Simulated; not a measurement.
# Ge₃N₄: crystal structure

Ge₃N₄ (space group P6₃/m, No. 176); a = 8.083 Å and c = 3.098 Å. This is the relaxed structure, by PBE with D3(BJ) dispersion.

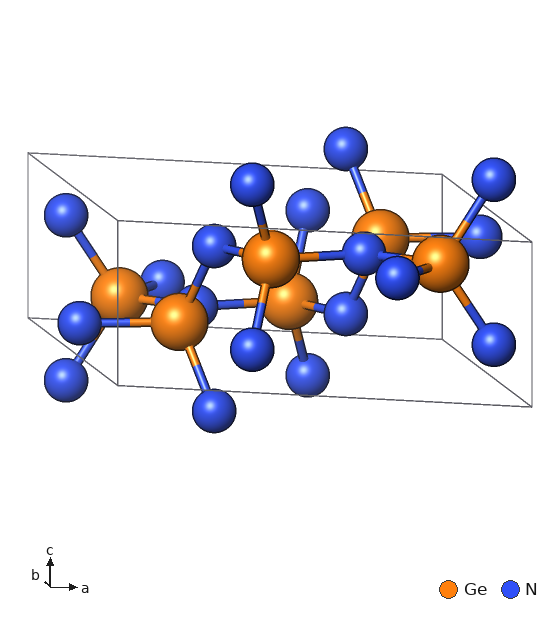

Thin lines mark the conventional cell. Atoms beyond the cell are drawn where they complete the neighbours of those inside.

Around each Ge lie four N, at the corners of a tetrahedron, 1.84–1.86 Å away. The GeN₄ tetrahedra share corners with one another. Each N is bound to three Ge. The bonds link all atoms into one three-dimensional net.

With 2 formula units in a cell of 175.3 Å³ the density is 5.19 g/cm³. The structure is taken as given: this run doesn't tell whether it is the form that the compound takes at room conditions.

The run (cell relaxation, PBE+D3(BJ), Ge3N4, 14 atoms, k-mesh 6×6×8, cutoff 420 eV) took 35 s on 8 threads of Arm Neoverse V2, shared host.
